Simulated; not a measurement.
System: rocksalt NaCl, space group Fm-3m, 2 atoms in the primitive cell, in a cell relaxed beforehand; cubic a = 5.602 Å. Here the cell is stretched along z by ±0.5 %, with x and y held, and the atoms are carried along without relaxing. PBEsol, built-in PAW set, no spin polarisation, no spin-orbit coupling, 8×8×8 k mesh, 420 eV cutoff, fixed occupations.

Unstrained, the conduction levels that are followed lie 5.01 eV (Γ), 7.10 eV (L) and 7.47 eV (X) above the valence top at Γ.

**How will the band edges respond?**

For each 1 % of strain: −38 meV at Γ, −16 meV at L, −24 meV at X [001] and −28 meV at X [100]/[010]. For the X levels E[001] − E[100] = Ξu (εzz − εxx), and the splitting is +3 meV for 1 %, so Ξu = 0.3 eV. The threefold valence top splits at 8 meV for each 1 % of strain; under tension the single level lies above the pair. With E(single) − E(pair) = 3b (εzz − εxx), b = +0.26 eV.

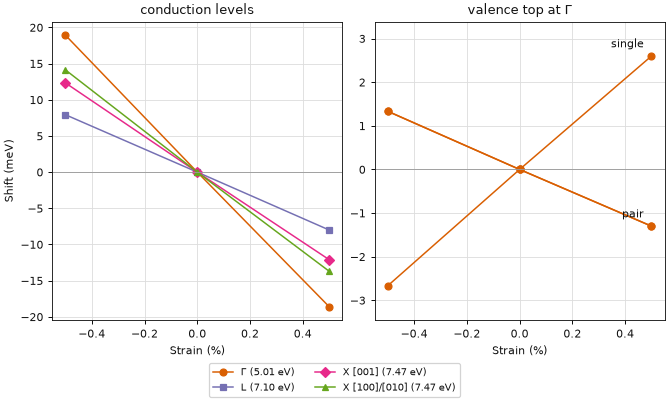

Shifts of the lowest conduction level at the points named, against the centre of the valence top at Γ (unstrained energies in the legend), and the splitting of that top about its centre. Directions are on the cubic axes.

The PAW data sets were made with another functional. LDA, GGA and most meta-GGA functionals understate gaps. Spin-orbit coupling, left out here, splits this threefold top even without strain.

Run times: 3 timed runs behind this (inputs of 2 atoms) needed 1.5 to 2.4 s of wall time each, on one thread of Arm Neoverse V1. Launch command: `dft run input.yaml --threads 1 --pin off --max-ram 3072MiB --backend cpu --events-out ev --progress --plain --runs-dir out`. The hosts were shared with other jobs. The program was a development build.
